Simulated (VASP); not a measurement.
# Counting the atoms in a cell of Nb₃Sn

Nb₃Sn (space group Pm3̄n, No. 223), a = 5.245 Å. Cell and atoms were relaxed with PBEsol in VASP.

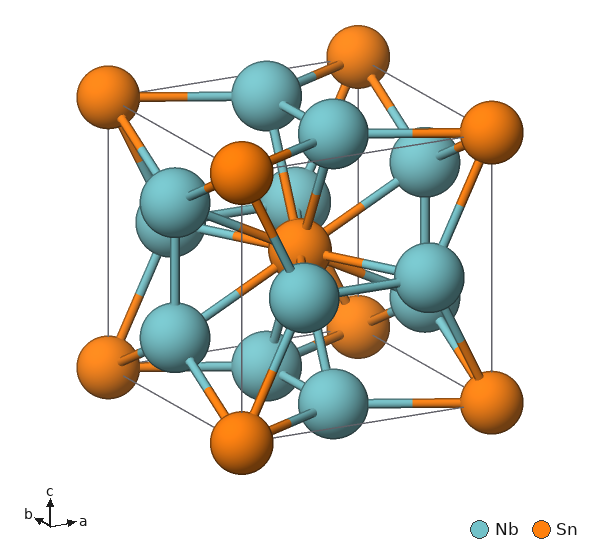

An atom on a face belongs half to this cell, one on an edge a quarter and one at a corner an eighth, since the neighbouring cells share it. That gives:

| element | place | drawn | share of each | atoms |
| --- | --- | --- | --- | --- |
| Nb | on a face | 12 | 1/2 | 6 |
| Sn | at a corner | 8 | 1/8 | 1 |
| Sn | inside | 1 | 1 | 1 |

So the cell holds 6 Nb and 2 Sn, which is two formula units of Nb₃Sn.

Its volume is 144.33 Å³ and the atoms in it weigh 794.86 u, so the density is 794.86 × 1.6605 / 144.33 = 9.15 g/cm³.

The run (VASP, cell relaxation, PBEsol, Nb3Sn, 8 atoms, k-mesh 6×6×6, cutoff 290 eV) took 19 s on 8 MPI ranks of Intel Xeon 6975P-C (Granite Rapids), shared host.
